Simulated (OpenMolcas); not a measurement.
# Pa²⁺: multiconfigurational calculation

Pa²⁺. Computed at this level: state-averaged CASSCF, active space 3 electrons in the shell 5f, basis ANO-RCC-MB, DKH4 scalar Hamiltonian, spin-orbit coupling by RASSI with atomic mean-field integrals (OpenMolcas).

## The input
```
&GATEWAY
Coord
1

Pa 0.0 0.0 0.0
Basis=ANO-RCC-MB
Group=XYZ
NoMove
AngMom=0.0 0.0 0.0
AMFI
&SEWARD
Relativistic=R04O02
&RASSCF
FileOrb=start.orb
Symmetry=2
Spin=4
nActEl=3 0 0
Inactive=21 22
Ras2=0 7
CIRoot=35 35 1
SDav=35
CIMx=300
Iter=120 100
PrWF=0.3
OrbListing=Nothing
MaxOrb=0
Atom
>>> COPY $Project.JobIph JOB001
&RASSCF
FileOrb=start.orb
Symmetry=2
Spin=2
nActEl=3 0 0
Inactive=21 22
Ras2=0 7
CIRoot=112 112 1
SDav=112
CIMx=300
Iter=120 100
PrWF=0.3
OrbListing=Nothing
MaxOrb=0
Atom
>>> COPY $Project.JobIph JOB002
&RASSI
NrOfJobIphs=2 30 56
1 2 3 4 5 6 7 8 9 10 11 12 13 14 15 16 17 18 19 20 21 22 23 24 25 26 27
28 29 30
1 2 3 4 5 6 7 8 9 10 11 12 13 14 15 16 17 18 19 20 21 22 23 24 25 26 27
28 29 30 31 32 33 34 35 36 37 38 39 40 41 42 43 44 45 46 47 48 49 50 51
52 53 54 55 56
IphNames
JOB001
JOB002
EJob
SpinOrbit
DIPRint=1.0
SOCoupling=1000.0
Subsets=2
MEES
Property=10
'ANGMOM' 1 'ANGMOM' 2 'ANGMOM' 3 'MLTPL  1' 1 'MLTPL  1' 2 'MLTPL  1' 3
'AMFI' 1 'AMFI' 2 'AMFI' 3 'MLTPL  2' 6
SOProperty=3
'ANGMOM' 1 'ANGMOM' 2 'ANGMOM' 3
```

The file start.orb holds starting orbitals from an earlier step. A driver script formed the levels outside the program, from RASSI's spin-orbit matrix and the active-space energies, averaged over the components of each term or state.

Command:
```bash
OMP_NUM_THREADS=1 MOLCAS_MEM=2252 MOLCAS_PROJECT=a pymolcas a.inp > a.log  # once for each step of the input, in one work folder
```

## The program's output (extracts)
```
--- SEWARD ---
Basis set label: PA.ANO-RCC...7S6P4D2F.

      Electronic valence basis set:
      ------------------
      Associated Effective Charge  91.000000 au
      Associated Actual Charge     91.000000 au
      Nuclear Model: Point charge

      Shell  nPrim  nBasis  Cartesian Spherical Contaminant
         s      27       7        X
         p      24       6        X
         d      18       4                 X
         f      14       2                 X
Relativistic=R04O02
                  Relativistic Douglas-Kroll-Hess integrals:
                    - DKH order of Hamiltonian: 4
                    - DKH order of Properties : 2
--- RASSCF ---
Wave function specifications:
      -----------------------------

      Number of closed shell electrons          86
      Number of electrons in active shells       3
      Max number of holes in RAS1 space          0
      Max nr of electrons in RAS3 space          0
      Number of inactive orbitals               43
      Number of active orbitals                  7
      Number of secondary orbitals               9
      Spin quantum number                      1.5
      State symmetry                             2
Orbital specifications:
      -----------------------

      Symmetry species                           1   2
                                                ag  au
      Frozen orbitals                            0   0
      Inactive orbitals                         21  22
      Active orbitals                            0   7
      RAS1 orbitals                              0   0
      RAS2 orbitals                              0   7
      RAS3 orbitals                              0   0
      Secondary orbitals                         6   3
      Deleted orbitals                           0   0
      Number of basis functions                 27  32
      Number of CSFs                            35
      Number of root(s) required                35
      Iter CI   SX   CI       RASSCF       Energy    max ROT     max BLB   max BLB  Level Ln srch  Step   QN
          iter iter root      energy       change     param      element    value   shift minimum  type update
 Nr of preliminary CI iterations:   1
      Total energies have been shifted. Add               -27000.00 au
        1   1    4    0  -215.93228416    0.00E+00  -3.01E-02    1  22 1 -2.00E-01*  0.00   0.00    SX    NO
        2   1    4    0  -215.94462539   -1.23E-02*  7.57E-04   12  25 2  6.26E-03*  0.00   0.00    SX    NO
        3   1    4    0  -215.94467359   -4.82E-05*  2.07E-04   21  22 1 -5.86E-04*  0.00   0.00    SX    NO
        4   1    3    0  -215.94467408   -4.90E-07*  1.75E-05   19  26 1  7.45E-05   0.00   0.00    SX    NO
        5   1    3    0  -215.94467409   -7.49E-09   3.32E-06   21  22 1 -8.39E-06   0.00   1.14    QN   YES
      Convergence after  5 iterations
        6   1    3    0  -215.94467409   -1.20E-10   3.32E-06   11  24 2  1.85E-07   0.00   1.14    QN   YES
      Natural orbitals and occupation numbers for root  1
      sym 2:   0.345366   0.113839   0.168332   0.787725   0.240794   0.632903   0.711042
      Natural orbitals and occupation numbers for root  2
      sym 2:   0.684914   0.067774   0.821391   0.377930   0.585495   0.158872   0.303625
      Natural orbitals and occupation numbers for root  3
      sym 2:   0.379396   0.690226   0.765245   0.218144   0.283136   0.050985   0.612869
::    RASSCF root number  1 Total energy: -27215.98559311
::    RASSCF root number  2 Total energy: -27215.98559311
::    RASSCF root number  3 Total energy: -27215.98559311
::    RASSCF root number  4 Total energy: -27215.98559311
::    RASSCF root number  5 Total energy: -27215.98559311
::    RASSCF root number  6 Total energy: -27215.98559311
::    RASSCF root number  7 Total energy: -27215.98559311
::    RASSCF root number  8 Total energy: -27215.98559311
::    RASSCF root number  9 Total energy: -27215.98559311
::    RASSCF root number 10 Total energy: -27215.98559311
::    RASSCF root number 11 Total energy: -27215.98559311
::    RASSCF root number 12 Total energy: -27215.98559311
::    RASSCF root number 13 Total energy: -27215.98559311
::    RASSCF root number 14 Total energy: -27215.94467409
::    RASSCF root number 15 Total energy: -27215.94467409
::    RASSCF root number 16 Total energy: -27215.94467409
::    RASSCF root number 17 Total energy: -27215.94467409
::    RASSCF root number 18 Total energy: -27215.94467409
::    RASSCF root number 19 Total energy: -27215.94467409
::    RASSCF root number 20 Total energy: -27215.94467409
::    RASSCF root number 21 Total energy: -27215.94467409
::    RASSCF root number 22 Total energy: -27215.92129179
::    RASSCF root number 23 Total energy: -27215.92129179
::    RASSCF root number 24 Total energy: -27215.92129179
::    RASSCF root number 25 Total energy: -27215.92129179
::    RASSCF root number 26 Total energy: -27215.92129179
::    RASSCF root number 27 Total energy: -27215.92129179
::    RASSCF root number 28 Total energy: -27215.92129179
::    RASSCF root number 29 Total energy: -27215.92129179
::    RASSCF root number 30 Total energy: -27215.92129179
--- RASSCF ---
Wave function specifications:
      -----------------------------

      Number of closed shell electrons          86
      Number of electrons in active shells       3
      Max number of holes in RAS1 space          0
      Max nr of electrons in RAS3 space          0
      Number of inactive orbitals               43
      Number of active orbitals                  7
      Number of secondary orbitals               9
      Spin quantum number                      0.5
      State symmetry                             2
Orbital specifications:
      -----------------------

      Symmetry species                           1   2
                                                ag  au
      Frozen orbitals                            0   0
      Inactive orbitals                         21  22
      Active orbitals                            0   7
      RAS1 orbitals                              0   0
      RAS2 orbitals                              0   7
      RAS3 orbitals                              0   0
      Secondary orbitals                         6   3
      Deleted orbitals                           0   0
      Number of basis functions                 27  32
      Number of CSFs                           112
      Number of root(s) required               112
      Iter CI   SX   CI       RASSCF       Energy    max ROT     max BLB   max BLB  Level Ln srch  Step   QN
          iter iter root      energy       change     param      element    value   shift minimum  type update
 Nr of preliminary CI iterations:   1
      Total energies have been shifted. Add               -27000.00 au
        1   1    2    0  -215.88149819    0.00E+00   7.02E-05   11  26 2  1.56E-03*  0.00   0.00    SX    NO
        2   1    2    0  -215.88149914   -9.51E-07* -5.53E-06   12  26 1 -4.41E-05   0.00   0.00    SX    NO
        3   1    2    0  -215.88149914   -1.43E-09   4.59E-07   11  26 2  2.43E-06   0.00   0.00    SX    NO
        4   1    2    0  -215.88149914    3.64E-12  -2.16E-08   17  26 1  1.67E-07   0.00   0.00    SX    NO
      Convergence after  4 iterations
        5   1    2    0  -215.88149914    1.82E-11  -2.16E-08   20  30 2 -1.03E-08   0.00   0.00    SX    NO
      Natural orbitals and occupation numbers for root  1
      sym 2:   0.466892   0.396452   0.439141   0.402289   0.413983   0.430469   0.450774
      Natural orbitals and occupation numbers for root  2
      sym 2:   0.405988   0.420254   0.423943   0.467558   0.395037   0.456152   0.431068
      Natural orbitals and occupation numbers for root  3
      sym 2:   0.398525   0.420808   0.472224   0.448628   0.417032   0.405505   0.437278
::    RASSCF root number  1 Total energy: -27215.94410911
::    RASSCF root number  2 Total energy: -27215.94410911
::    RASSCF root number  3 Total energy: -27215.94410911
::    RASSCF root number  4 Total energy: -27215.94410911
::    RASSCF root number  5 Total energy: -27215.94410911
::    RASSCF root number  6 Total energy: -27215.94410911
::    RASSCF root number  7 Total energy: -27215.94410911
::    RASSCF root number  8 Total energy: -27215.94410911
::    RASSCF root number  9 Total energy: -27215.94410911
::    RASSCF root number 10 Total energy: -27215.94410911
::    RASSCF root number 11 Total energy: -27215.94410911
::    RASSCF root number 12 Total energy: -27215.93074012
::    RASSCF root number 13 Total energy: -27215.93074012
::    RASSCF root number 14 Total energy: -27215.93074012
::    RASSCF root number 15 Total energy: -27215.93074012
::    RASSCF root number 16 Total energy: -27215.93074012
::    RASSCF root number 17 Total energy: -27215.93074012
::    RASSCF root number 18 Total energy: -27215.93074012
::    RASSCF root number 19 Total energy: -27215.93074012
::    RASSCF root number 20 Total energy: -27215.93074012
::    RASSCF root number 21 Total energy: -27215.92363466
::    RASSCF root number 22 Total energy: -27215.92363466
::    RASSCF root number 23 Total energy: -27215.92363466
::    RASSCF root number 24 Total energy: -27215.92363466
::    RASSCF root number 25 Total energy: -27215.92363466
::    RASSCF root number 26 Total energy: -27215.92363466
::    RASSCF root number 27 Total energy: -27215.92363466
::    RASSCF root number 28 Total energy: -27215.92363466
::    RASSCF root number 29 Total energy: -27215.92363466
::    RASSCF root number 30 Total energy: -27215.92363466
--- RASSI ---
SPIN-FREE ENERGIES:
  (Shifted by EMIN (a.u.) =     -27215.9855931131)

 SF State       Relative EMIN(au)   Rel lowest level(eV)    D:o, cm**(-1)      L_eff

     1             0.0000000000        0.0000000000              0.0000         6.0
     2             0.0000000000        0.0000000000              0.0000         6.0
     3             0.0000000000        0.0000000000              0.0000         6.0
     4             0.0000000000        0.0000000000              0.0000         6.0
     5             0.0000000000        0.0000000000              0.0000         6.0
     6             0.0000000000        0.0000000000              0.0000         6.0
     7             0.0000000000        0.0000000000              0.0000         6.0
     8             0.0000000000        0.0000000000              0.0000         6.0
     9             0.0000000000        0.0000000000              0.0000         6.0
    10             0.0000000000        0.0000000000              0.0000         6.0
    11             0.0000000000        0.0000000000              0.0000         6.0
    12             0.0000000000        0.0000000000              0.0000         6.0
    13             0.0000000000        0.0000000000              0.0000         6.0
    14             0.0409190229        1.1134633369           8980.6875         3.0
    15             0.0409190229        1.1134633369           8980.6875         2.9
    16             0.0409190229        1.1134633369           8980.6875         2.2
    17             0.0409190229        1.1134633369           8980.6875         2.6
    18             0.0409190229        1.1134633369           8980.6875         2.5
    19             0.0409190229        1.1134633369           8980.6875         3.0
    20             0.0409190229        1.1134633369           8980.6875         3.0
    21             0.0409190229        1.1134633369           8980.6875         3.0
    31             0.0414839985        1.1288371069           9104.6853         5.0
    32             0.0414839985        1.1288371069           9104.6853         5.0
    33             0.0414839985        1.1288371069           9104.6853         5.0
    34             0.0414839985        1.1288371069           9104.6853         5.0
    35             0.0414839985        1.1288371069           9104.6853         5.0
    36             0.0414839985        1.1288371069           9104.6853         5.0
    37             0.0414839985        1.1288371069           9104.6853         5.0
    38             0.0414839985        1.1288371069           9104.6853         5.0
    39             0.0414839985        1.1288371069           9104.6853         5.0
    40             0.0414839985        1.1288371069           9104.6853         5.0
    41             0.0414839985        1.1288371069           9104.6853         5.0
    42             0.0548529972        1.4926260924          12038.8413         4.0
    43             0.0548529972        1.4926260924          12038.8413         4.0
    44             0.0548529972        1.4926260924          12038.8413         4.0
    45             0.0548529972        1.4926260924          12038.8413         4.0
    46             0.0548529972        1.4926260924          12038.8413         4.0
    47             0.0548529972        1.4926260924          12038.8413         4.0
    48             0.0548529972        1.4926260924          12038.8413         4.0
    49             0.0548529972        1.4926260924          12038.8413         4.0
Eigenvalues of complex Hamiltonian:
   -----------------------------------
  (Shifted by EMIN (a.u.) =     -27215.9855931131)

 SO State       Relative EMIN(au)   Rel lowest level(eV)    D:o, cm**(-1)     J-value

     1            -0.0300376834        0.0000000000              0.0000         4.1
     2            -0.0300376834        0.0000000000              0.0000         3.1
     3            -0.0300376834        0.0000000000              0.0000         3.9
     4            -0.0300376834        0.0000000000              0.0000         3.7
     5            -0.0300376834        0.0000000000              0.0000         3.2
     6            -0.0300376834        0.0000000000              0.0000         3.8
     7            -0.0300376834        0.0000000000              0.0000         3.5
     8            -0.0300376834        0.0000000000              0.0000         3.2
     9            -0.0300376834        0.0000000000              0.0000         4.0
    10            -0.0300376834        0.0000000000              0.0000         3.4
    11            -0.0136317830        0.4464272945           3600.6790         4.1
    12            -0.0136317830        0.4464272945           3600.6790         4.2
    13            -0.0136317830        0.4464272945           3600.6790         4.7
    14            -0.0136317830        0.4464272945           3600.6790         5.1
    15            -0.0136317830        0.4464272945           3600.6790         4.7
    16            -0.0136317830        0.4464272945           3600.6790         4.9
    17            -0.0136317830        0.4464272945           3600.6790         4.7
    18            -0.0136317830        0.4464272945           3600.6790         4.2
    19            -0.0136317830        0.4464272945           3600.6790         4.7
    20            -0.0136317830        0.4464272945           3600.6790         3.3
    21            -0.0136317830        0.4464272945           3600.6790         3.6
    22            -0.0136317830        0.4464272945           3600.6790         4.4
    23             0.0020860594        0.8741315745           7050.3466         5.3
    24             0.0020860594        0.8741315745           7050.3466         6.0
    25             0.0020860594        0.8741315745           7050.3466         5.4
    26             0.0020860594        0.8741315745           7050.3466         5.0
    27             0.0020860594        0.8741315745           7050.3466         5.6
    28             0.0020860594        0.8741315745           7050.3466         4.9
    29             0.0020860594        0.8741315745           7050.3466         5.4
    30             0.0020860594        0.8741315745           7050.3466         4.7
    31             0.0020860594        0.8741315745           7050.3466         4.9
    32             0.0020860594        0.8741315745           7050.3466         5.0
    33             0.0020860594        0.8741315745           7050.3466         5.2
    34             0.0020860594        0.8741315745           7050.3466         4.4
    35             0.0020860594        0.8741315745           7050.3466         5.8
    36             0.0020860594        0.8741315745           7050.3466         5.4
    37             0.0171019081        1.2827336313          10345.9445         6.2
    38             0.0171019081        1.2827336313          10345.9445         6.2
    39             0.0171019081        1.2827336313          10345.9445         5.8
    40             0.0171019081        1.2827336313          10345.9445         6.6
    41             0.0171019081        1.2827336313          10345.9445         6.7
Weights of the five most important spin-orbit-free states for each spin-orbit state.

 SO State  Total energy (au)           Spin-free states, spin, and weights
 -------------------------------------------------------------------------------------------------------
    1        -0.030038      13 1.5  0.1693   11 1.5  0.1677    9 1.5  0.1032   12 1.5  0.0929    7 1.5  0.0898
    2        -0.030038      10 1.5  0.2007    8 1.5  0.1632   12 1.5  0.0817    3 1.5  0.0803    9 1.5  0.0775
    3        -0.030038      11 1.5  0.1313    9 1.5  0.1237    8 1.5  0.1009    3 1.5  0.0888   13 1.5  0.0870
    4        -0.030038      13 1.5  0.1465    5 1.5  0.1147    2 1.5  0.1029   10 1.5  0.0805    7 1.5  0.0785
    5        -0.030038       3 1.5  0.1333    6 1.5  0.1128    7 1.5  0.0891    1 1.5  0.0881    8 1.5  0.0741
    6        -0.030038       7 1.5  0.1293   11 1.5  0.0989    1 1.5  0.0908    9 1.5  0.0901    5 1.5  0.0884
    7        -0.030038       1 1.5  0.1455    2 1.5  0.1140    8 1.5  0.0960    5 1.5  0.0905    4 1.5  0.0837
    8        -0.030038       2 1.5  0.1069   10 1.5  0.1038    4 1.5  0.0981    6 1.5  0.0860    8 1.5  0.0801
    9        -0.030038      13 1.5  0.1331    4 1.5  0.1185    6 1.5  0.1117    2 1.5  0.0874   12 1.5  0.0666
   10        -0.030038       3 1.5  0.1259    1 1.5  0.1028    6 1.5  0.0957    4 1.5  0.0950    9 1.5  0.0918
   11        -0.013632       2 1.5  0.1741   10 1.5  0.1193    5 1.5  0.1133    4 1.5  0.1128    6 1.5  0.0853
   12        -0.013632      11 1.5  0.1252    4 1.5  0.1199    8 1.5  0.1195    2 1.5  0.0937    6 1.5  0.0812
```

## Spin-orbit levels, grouped by J and assigned

```
Configuration                 Level  E (cm⁻¹)  LS purity (%)  Landé g
          5f³                ⁴I°₉/₂         0             90    0.746
          5f³               ⁴I°₁₁/₂     3,601             97    0.969
          5f³               ⁴I°₁₃/₂     7,050             97    1.104
          5f³               ⁴I°₁₅/₂    10,350             94    1.192
          5f³                ⁴F°₃/₂    10,790             81    0.514
          5f³  J = 9/2 (odd, mixed)    11,480             51    1.001
          5f³                ⁴F°₅/₂    13,040             93    1.041
          5f³                ⁴S°₃/₂    13,920             78    1.795
          5f³                ⁴F°₇/₂    14,260             62    1.110
          5f³                ⁴F°₉/₂    16,660             67    1.205
          5f³                ⁴G°₅/₂    16,910            100    0.570
          5f³               ²H°₁₁/₂    17,150             86    1.104
          5f³  J = 7/2 (odd, mixed)    17,280             39    1.037
```

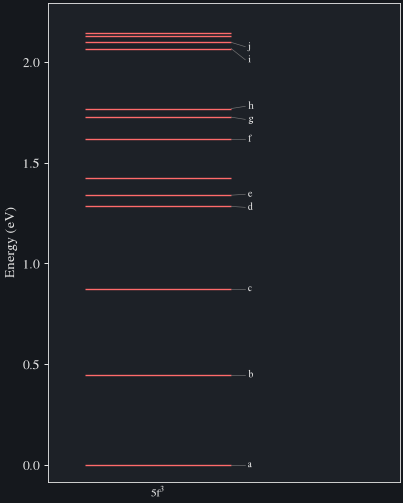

Figure 1. The lowest computed levels of Pa²⁺, 10 of them lettered. a: 5f³ ⁴I°₉/₂ at 0; b: 5f³ ⁴I°₁₁/₂ at 0.446 eV; c: 5f³ ⁴I°₁₃/₂ at 0.874 eV; d: 5f³ ⁴I°₁₅/₂ at 1.28 eV; e: 5f³ ⁴F°₃/₂ at 1.34 eV; f: 5f³ ⁴F°₅/₂ at 1.62 eV; g: 5f³ ⁴S°₃/₂ at 1.73 eV; h: 5f³ ⁴F°₇/₂ at 1.77 eV; i: 5f³ ⁴F°₉/₂ at 2.07 eV; j: 5f³ ⁴G°₅/₂ at 2.10 eV.

## Key numbers

- outcome: converged
- lowest level: 5f³ ⁴I°₉/₂
- first excited level: 5f³ ⁴I°₁₁/₂, 3,601 cm⁻¹
- energy of the lowest spin-free term: −27215.98559 hartree
- energy of the lowest spin-orbit level: −27216.01563 hartree
- largest spread among components of a term: 0.0 cm⁻¹
- hardware: 1 thread of Intel Xeon (Granite Rapids), 64 GiB of memory available, shared host
- wall time: 19 s

## Remarks

Without dynamic correlation the splittings between terms come out too large, often by 20 to 50 %. Caveats: listed ground configuration lies outside the active space; only configurations of the active space are included; spin-free states above about 22,000 cm⁻¹ are left out of the spin-orbit step.
